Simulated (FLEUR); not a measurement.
# Collinear magnetic orders of GdMg with FLEUR, part 2 of 3

Aim: find out whether GdMg carries moments, and which collinear order costs least.

FLEUR MaX-R8.1; PBE with U = 6.7 eV, J = 0.7 eV on Gd f; all-electron FLAPW, Dirac cores, scalar-relativistic bands.

So far, largest spin moment in the muffin-tin sphere (μB): step 2 (run 1 (ferro +)) 7.36.

**3. Start 2: antiferro q=(0,0,1/2) +-**

Reversing part of the moments tests the sign of the couplings between them.

This order needs a doubled cell of 4 atoms. The mesh is halved along the doubled vector, so that both cells sample the same points. The k list default-1 (kpts.xml, not shown) is a Γ-centred 6×6×3 mesh.

inp.xml

```
<?xml version="1.0" encoding="UTF-8" standalone="no"?>
<fleurInput fleurInputVersion="0.39">
   <comment>
      GdMg
   </comment>
   <calculationSetup>
      <cutoffs Kmax="3.6" Gmax="10.8" GmaxXC="10.8" numbands="0"/>
      <scfLoop itmax="130" minDistance="0.0001" maxIterBroyd="15" imix="Anderson" alpha="0.05" precondParam="0.0" spinf="2.0" sdNocoIR="T"/>
      <coreElectrons ctail="T" frcor="F" kcrel="0" coretail_lmax="0"/>
      <xcFunctional name="pbe" relativisticCorrections="F"/>
      <magnetism jspins="2"/>
      <soc l_soc="F" theta="0.0" phi="0.0" spav="F"/>
      <expertModes spex="0" secvar="F"/>
      <geometryOptimization l_f="F" forcealpha="1.0" forcemix="BFGS" epsdisp="0.00001" epsforce="0.00001"/>
      <ldaU l_linMix="F" mixParam="0.05" spinf="1.0"/>
   </calculationSetup>
   <cell>
      <bzIntegration valenceElectrons="56.0" mode="hist" fermiSmearingEnergy="0.00293995">
         <kPointListSelection listName="default-1"/>
         <xi:include xmlns:xi="http://www.w3.org/2001/XInclude" href="kpts.xml"> </xi:include>
      </bzIntegration>
      <xi:include xmlns:xi="http://www.w3.org/2001/XInclude" href="sym.xml"> </xi:include>
      <bulkLattice scale="1.0">
         <bravaisMatrix>
            <row-1>    7.2263127004703991     0.0000000000000000     0.0000000000000000</row-1>
            <row-2>    0.0000000000000000     7.2263127004703991     0.0000000000000000</row-2>
            <row-3>    0.0000000000000000     0.0000000000000000    14.4526254009407982</row-3>
         </bravaisMatrix>
      </bulkLattice>
   </cell>
   <atomSpecies>
      <species name="Gadolinium7.000" element="Gd" atomicNumber="64">
         <mtSphere radius="2.8" gridPoints="925" logIncrement="0.014"/>
         <atomicCutoffs lmax="10" lnonsphr="8"/>
         <electronConfig flipSpins="F">
            <coreConfig>(1s1/2) (2s1/2) (2p1/2) (2p3/2) (3s1/2) (3p1/2) (3p3/2) (4s1/2) (3d3/2) (3d5/2) (4p1/2) (4p3/2) (4d3/2) (4d5/2)</coreConfig>
            <valenceConfig>(5s1/2) (5p1/2) (5p3/2) (6s1/2) (4f5/2) (4f7/2) (5d3/2) (5d5/2)</valenceConfig>
            <stateOccupation state="(4f5/2)" spinUp="2.5" spinDown="0.5"/>
            <stateOccupation state="(4f7/2)" spinUp="4.0" spinDown="0.0"/>
            <stateOccupation state="(5d3/2)" spinUp="0.4" spinDown="0.0"/>
            <stateOccupation state="(5d5/2)" spinUp="0.6" spinDown="0.0"/>
         </electronConfig>
         <energyParameters s="6" p="6" d="5" f="4"/>
         <ldaU l="3" U="6.7" J="0.7" l_amf="F"/>
         <lo type="SCLO" l="0" n="5" eDeriv="0"/>
         <lo type="SCLO" l="1" n="5" eDeriv="0"/>
      </species>
      <species name="Gadolinium-7.000" element="Gd" atomicNumber="64">
         <mtSphere radius="2.8" gridPoints="925" logIncrement="0.014"/>
         <atomicCutoffs lmax="10" lnonsphr="8"/>
         <electronConfig flipSpins="F">
            <coreConfig>(1s1/2) (2s1/2) (2p1/2) (2p3/2) (3s1/2) (3p1/2) (3p3/2) (4s1/2) (3d3/2) (3d5/2) (4p1/2) (4p3/2) (4d3/2) (4d5/2)</coreConfig>
            <valenceConfig>(5s1/2) (5p1/2) (5p3/2) (6s1/2) (4f5/2) (4f7/2) (5d3/2) (5d5/2)</valenceConfig>
            <stateOccupation state="(4f5/2)" spinUp="0.5" spinDown="2.5"/>
            <stateOccupation state="(4f7/2)" spinUp="0.0" spinDown="4.0"/>
            <stateOccupation state="(5d3/2)" spinUp="0.0" spinDown="0.4"/>
            <stateOccupation state="(5d5/2)" spinUp="0.0" spinDown="0.6"/>
         </electronConfig>
         <energyParameters s="6" p="6" d="5" f="4"/>
         <ldaU l="3" U="6.7" J="0.7" l_amf="F"/>
         <lo type="SCLO" l="0" n="5" eDeriv="0"/>
         <lo type="SCLO" l="1" n="5" eDeriv="0"/>
      </species>
      <species name="Magnesium (Mg)" element="Mg" atomicNumber="12">
         <mtSphere radius="2.8" gridPoints="925" logIncrement="0.013"/>
         <atomicCutoffs lmax="10" lnonsphr="8"/>
         <electronConfig flipSpins="F">
            <coreConfig>(1s1/2)</coreConfig>
            <valenceConfig>(2s1/2) (2p1/2) (2p3/2) (3s1/2)</valenceConfig>
         </electronConfig>
         <energyParameters s="3" p="3" d="3" f="4"/>
         <lo type="SCLO" l="0" n="2" eDeriv="0"/>
         <lo type="SCLO" l="1" n="2" eDeriv="0"/>
      </species>
   </atomSpecies>
   <atomGroups>
      <atomGroup species="Gadolinium7.000">
         <relPos label="                   1">.0000000000 .0000000000 .0000000000</relPos>
         <force calculate="T" relaxXYZ="TTT"/>
      </atomGroup>
      <atomGroup species="Gadolinium-7.000">
         <relPos label="                   2">.0000000000 .0000000000 1.000/2.000</relPos>
         <force calculate="T" relaxXYZ="TTT"/>
      </atomGroup>
      <atomGroup species="Magnesium (Mg)">
         <relPos label="                   3">1.000/2.000 1.000/2.000 1.000/4.000</relPos>
         <relPos label="                   4">1.000/2.000 1.000/2.000 -1.000/4.000</relPos>
         <force calculate="T" relaxXYZ="TTT"/>
      </atomGroup>
   </atomGroups>
   <output dos="F" band="F" slice="F">
      <bandDOS minEnergy="-.5*Htr" maxEnergy="0.5*Htr" sigma="0.015" storeEVData="T"/>
      <plotting iplot="0" polar="F">
         <plot TwoD="T" vec1="  1.0  0.0  0.0" vec2="  0.0  1.0  0.0" vec3="  0.0  0.0  1.0" zero="  0.0  0.0  0.0" file="plot"/>
      </plotting>
      <moessbauerParams electricFieldGradient="F" isomerShift="F" coreHyperfine="F" valenceHyperfine="F"/>
   </output>
</fleurInput>
```

crystal.txt

```
GdMg
&input film=F cartesian=F /
3.82400000000  0.00000000000  0.00000000000
0.00000000000  3.82400000000  0.00000000000
0.00000000000  0.00000000000  7.64800000000
1.8897261246
1.0 1.0 1.0

4
64 0.00000000000  0.00000000000  0.00000000000 : 7.000
64 0.00000000000  0.00000000000  0.50000000000 : -7.000
12 0.50000000000  0.50000000000  0.25000000000
12 0.50000000000  0.50000000000  0.75000000000

&kpt div1=6 div2=6 div3=3 gamma=T /
```

Started as:

```console
> OMP_NUM_THREADS=1 inpgen -f crystal.txt > inpgen.log  # inp.xml is then edited as shown
> OMP_NUM_THREADS=1 mpirun -n 4 fleur_MPI > fleur.log
```

What it wrote:

```text
[banner, memory and clock lines left out]
Welcome to FLEUR        (www.flapw.de)
      MaX-Release 8.1          (www.max-centre.eu)

 ========== k-point set info ==========
 Selected k-point list: default-1
 k-point list type: mesh
 6 x 6 x 3
 Number of k points: 20

 ------------Calculation Setup---------------------------
 Number of PE/node        :            4
 Number of OMP-threads    :            1
 k-points in parallel     :            4
 pe's per k-point         :            1
 No of k-point loops      :            5
 Eigenvalue solver        :       lapack
 Number of basis functions:          628
 Approximate size of matrices (H+S) per k-point:         0.006 GB
 Iteration:     1   Distance:      21.50357961 me/bohr^3
 Iteration:     2   Distance:      20.53185497 me/bohr^3
 Iteration:     3   Distance:       2.45918934 me/bohr^3
 Iteration:     4   Distance:       0.44065938 me/bohr^3
 Iteration:     5   Distance:       0.28730196 me/bohr^3
 Iteration:     6   Distance:       0.10680126 me/bohr^3
 Iteration:     7   Distance:       0.09168813 me/bohr^3
 Iteration:     8   Distance:       0.02939440 me/bohr^3
 Iteration:     9   Distance:       0.01470199 me/bohr^3
 Iteration:    10   Distance:       0.00852803 me/bohr^3
 Iteration:    11   Distance:       0.00796446 me/bohr^3
 Iteration:    12   Distance:       0.00476691 me/bohr^3
 Iteration:    13   Distance:       0.00236510 me/bohr^3
 Iteration:    14   Distance:       0.00107771 me/bohr^3
 Iteration:    15   Distance:       0.00032483 me/bohr^3
 Iteration:    16   Distance:       0.00031357 me/bohr^3
 Iteration:    17   Distance:       0.00013175 me/bohr^3
 Iteration:    18   Distance:       0.00008488 me/bohr^3

 ********************************************************************
 Run finished successfully
 Stop message:
   all done
 ********************************************************************

--- out.xml (last complete iteration) ---
<iteration numberForCurrentRun="   18" overallNumber="   18">
         [... left out ...]
         <bandgap value="0.0987700005" units="eV"/>
         <sumValenceSingleParticleEnergies value="-38.0743094828" units="Htr"/>
         <FermiEnergy value="0.2234182437" units="Htr"/>
         <valenceDensity>
            <mtCharges spin="1">
               <mtCharge atomType="1" total="11.6313447" s="1.1062763" p="2.9816226" d="0.5777457" f="6.9655045"/>
               <mtCharge atomType="2" total="4.3137359" s="1.0847638" p="2.9435626" d="0.2757684" f="0.0094547"/>
               <mtCharge atomType="3" total="4.6210057" s="1.3251871" p="3.2590214" d="0.0332574" f="0.0025721"/>
            </mtCharges>
            <mtCharges spin="2">
               <mtCharge atomType="1" total="4.3137366" s="1.0847644" p="2.9435620" d="0.2757693" f="0.0094546"/>
               <mtCharge atomType="2" total="11.6313388" s="1.1062757" p="2.9816227" d="0.5777401" f="6.9655046"/>
               <mtCharge atomType="3" total="4.6210050" s="1.3251871" p="3.2590209" d="0.0332572" f="0.0025721"/>
            </mtCharges>
            <spinDependentCharge spin="1" total="28.0000072" interstitial="2.8129152" mtSpheres="25.1870921"/>
            <spinDependentCharge spin="2" total="27.9999928" interstitial="2.8129075" mtSpheres="25.1870853"/>
            <totalCharge value="56.0000000000"/>
         </valenceDensity>
         [... left out ...]
         <magneticMomentsInMTSpheres units="muBohr">
            <globalMagMoment atomType="1" vec="0.00000   0.00000   7.31761"/>
            <localMagMoment atomType="1" vec="0.00000   0.00000   7.31761"/>
            <globalMagMoment atomType="2" vec="0.00000   0.00000  -7.31760"/>
            <localMagMoment atomType="2" vec="0.00000   0.00000  -7.31760"/>
            <globalMagMoment atomType="3" vec="0.00000   0.00000   0.00000"/>
            <localMagMoment atomType="3" vec="0.00000   0.00000   0.00000"/>
         </magneticMomentsInMTSpheres>
         [... left out ...]
         <totalEnergy value="   -22961.7924373957" units="Htr">
            <sumOfEigenvalues value="   -14110.5397518044">
               <coreElectrons value="-14072.4654423216"/>
               <valenceElectrons value="-38.0743094828"/>
            </sumOfEigenvalues>
            <densityCoulombPotentialIntegral value="-38417.6952411302"/>
            <densityEffectivePotentialIntegral value="-39114.7469843202"/>
            <chargeDenXCDenIntegral value="-533.7096388413"/>
            <FockExchangeEnergyValence value="0.0000000000"/>
            <FockExchangeEnergyCore value="0.0000000000"/>
         [... left out ...]
            <dftUCorrection value="-1.5283013306"/>
            <tkbTimesEntropy value="0.0028904783"/>
            <freeEnergy value="-22961.7953278740"/>
            <extrapolationTo0K value="-22961.7938826349"/>
         </totalEnergy>
         [... left out ...]
         <ldaUDensityMatrixConvergence>
            <distance spin="1" distance="0.000000"/>
            <distance spin="2" distance="0.000000"/>
         </ldaUDensityMatrixConvergence>
         <densityConvergence units="me/bohr^3">
            <chargeDensity spin="1" distance="0.0000581190"/>
            <chargeDensity spin="2" distance="0.0000551742"/>
            <overallChargeDensity distance="0.0000750950"/>
            <spinDensity distance="0.0000848808"/>
         </densityConvergence>
      </iteration>
```

The job ended after 33 s (4 MPI ranks of Intel Xeon Platinum 8559C (Emerald Rapids), shared host; peak memory 0.4 GiB; 2.2 min of CPU time).

Spin moment in the muffin-tin sphere by atom:

```
atom  spin moment in the muffin-tin sphere (μB)
 Gd1                                       7.32
 Gd2                                      -7.32
 Mg3                                       0.00
 Mg4                                       0.00
```

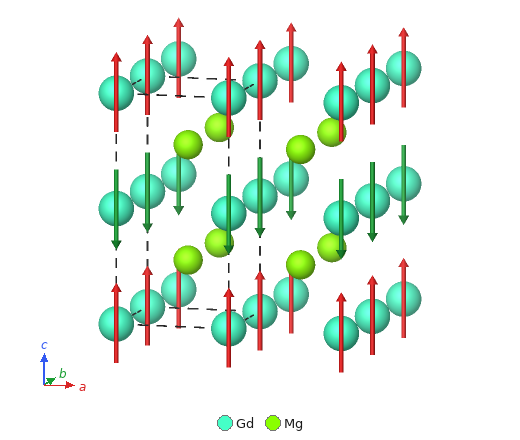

Spin moment in the muffin-tin sphere as arrows, the longest 7.32 μB. Up and down stand for the sign. Arrows give size and sign along the axis of quantisation, drawn up and down the page. The two directions have two colours. 2×2×1 cells are drawn. Some periodic images of atoms are drawn too.

Numbers from this step:

* free energy: -624822.2816 eV
* program's band gap on this mesh (in a metal only a level spacing): 0.09877 eV
* magnetization: 0 μB
* final state: antiferromagnetic

It lies 7.61 meV a seeded atom over the first start, and its largest moment is 7.32 μB against 7.36 μB.

**4. Run 3 (antiferro q=(0,1/2,1/2) +-)**

An opposed order shows whether neighbours prefer unlike signs.

This order needs a doubled cell of 4 atoms. The mesh is halved along the doubled vector, so that both cells sample the same points. The k list default-1 (kpts.xml, not shown) is a Γ-centred 6×3×6 mesh.

Edit inp.xml of step 3 so:

```diff
@@ -25,4 +25,4 @@
             <row-1>    7.2263127004703991     0.0000000000000000     0.0000000000000000</row-1>
-            <row-2>    0.0000000000000000     7.2263127004703991     0.0000000000000000</row-2>
-            <row-3>    0.0000000000000000     0.0000000000000000    14.4526254009407982</row-3>
+            <row-2>    0.0000000000000000    14.4526254009407982     0.0000000000000000</row-2>
+            <row-3>    0.0000000000000000     7.2263127004703991     7.2263127004703991</row-3>
          </bravaisMatrix>
@@ -81,3 +81,3 @@
       <atomGroup species="Gadolinium-7.000">
-         <relPos label="                   2">.0000000000 .0000000000 1.000/2.000</relPos>
+         <relPos label="                   2">.0000000000 1.000/2.000 .0000000000</relPos>
          <force calculate="T" relaxXYZ="TTT"/>
@@ -85,4 +85,4 @@
       <atomGroup species="Magnesium (Mg)">
-         <relPos label="                   3">1.000/2.000 1.000/2.000 1.000/4.000</relPos>
-         <relPos label="                   4">1.000/2.000 1.000/2.000 -1.000/4.000</relPos>
+         <relPos label="                   3">1.000/2.000 .0000000000 1.000/2.000</relPos>
+         <relPos label="                   4">1.000/2.000 1.000/2.000 1.000/2.000</relPos>
          <force calculate="T" relaxXYZ="TTT"/>
```

crystal.txt

```
GdMg
&input film=F cartesian=F /
3.82400000000  0.00000000000  0.00000000000
0.00000000000  7.64800000000  0.00000000000
0.00000000000  3.82400000000  3.82400000000
1.8897261246
1.0 1.0 1.0

4
64 0.00000000000  0.00000000000  0.00000000000 : 7.000
64 0.00000000000  0.50000000000  0.00000000000 : -7.000
12 0.50000000000  0.00000000000  0.50000000000
12 0.50000000000  0.50000000000  0.50000000000

&kpt div1=6 div2=3 div3=6 gamma=T /
```

What it wrote:

```text
[banner, memory and clock lines left out]
Welcome to FLEUR        (www.flapw.de)
      MaX-Release 8.1          (www.max-centre.eu)

 ========== k-point set info ==========
 Selected k-point list: default-1
 k-point list type: mesh
 6 x 3 x 6
 Number of k points: 32

 [... set-up left out ...]
 Iteration:     1   Distance:      21.47584435 me/bohr^3
 Iteration:     2   Distance:      20.50516852 me/bohr^3
 Iteration:     3   Distance:       2.43851513 me/bohr^3
 Iteration:     4   Distance:       0.44006292 me/bohr^3
 Iteration:     5   Distance:       0.29831753 me/bohr^3
[...]
[... left out ...]
            <freeEnergy value="-22961.7945440603"/>
            <extrapolationTo0K value="-22961.7928522829"/>
         </totalEnergy>
         [... left out ...]
         <ldaUDensityMatrixConvergence>
            <distance spin="1" distance="0.000000"/>
            <distance spin="2" distance="0.000000"/>
         </ldaUDensityMatrixConvergence>
         <densityConvergence units="me/bohr^3">
            <chargeDensity spin="1" distance="0.0000494201"/>
            <chargeDensity spin="2" distance="0.0000464893"/>
            <overallChargeDensity distance="0.0000604027"/>
            <spinDensity distance="0.0000745568"/>
         </densityConvergence>
      </iteration>
```

It took 60 s on 4 MPI ranks; peak memory 0.44 GiB.

Spin moment in the muffin-tin sphere by atom:

```
atom  spin moment in the muffin-tin sphere (μB)
 Gd1                                       7.33
 Gd2                                      -7.33
 Mg3                                       0.00
 Mg4                                       0.00
```

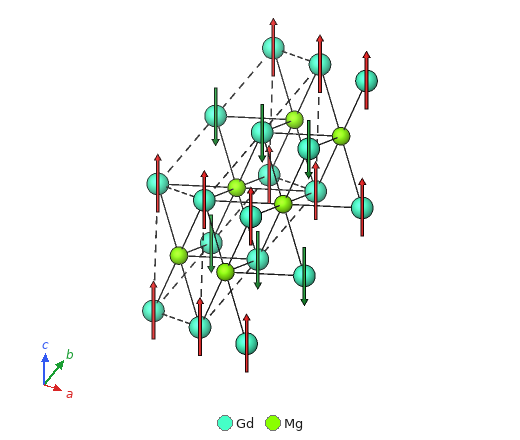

Spin moment in the muffin-tin sphere as arrows, the longest 7.33 μB. Up and down stand for the sign. Arrows give size and sign along the axis of quantisation, drawn up and down the page. The two directions have two colours. 2×1×1 cells are drawn. Some periodic images of atoms are drawn too.

This step gave:

```yaml
free_energy: -624822.2602 eV
program_s_band_gap_on_this_mesh_in_a_metal_only_a_level_spacing: 8.55e-6 eV
magnetization: 0 μB
final_state: antiferromagnetic
```

It lies 18.3 meV a seeded atom over the first start, and its largest moment is 7.33 μB against 7.36 μB.

**5. Ranking**

Free energies are divided by the number of seeded atoms, so that cells of unlike size compare. Wavevectors q in the names are fractions of the primitive cell's reciprocal vectors.

Orders:

```
                     start        final state  typed order kept  energy over the lowest (meV a seeded atom)  largest sphere moment (μB)  net moment (μB a primitive cell)  mesh matched  CPU time (s)
                   ferro +      ferromagnetic               yes                                           0                       7.357                             7.821           yes          50.7
  antiferro q=(0,0,1/2) +-  antiferromagnetic               yes                                       7.613                       7.318                                 0           yes           129
antiferro q=(0,1/2,1/2) +-  antiferromagnetic               yes                                       18.28                       7.333                                 0           yes         239.1
```

[end of part 2 of 3]

[Logs and program files are shortened in this print: banners, set-up blocks, solver, clock and traceback lines can be left out without a mark of their own.]

[Logs are printed without paths, hosts, clocks, repeated set-up lines and the standing remarks that a program may print on its own settings, such as how far it seeks lower states.]

[Hosts, paths, dates, database ids (printed as entryN), source tags and the programs' standing remarks are cut or masked in the printed files.]

[Where a cell is said to come from a database of computed structures, the database is the Materials Project.]
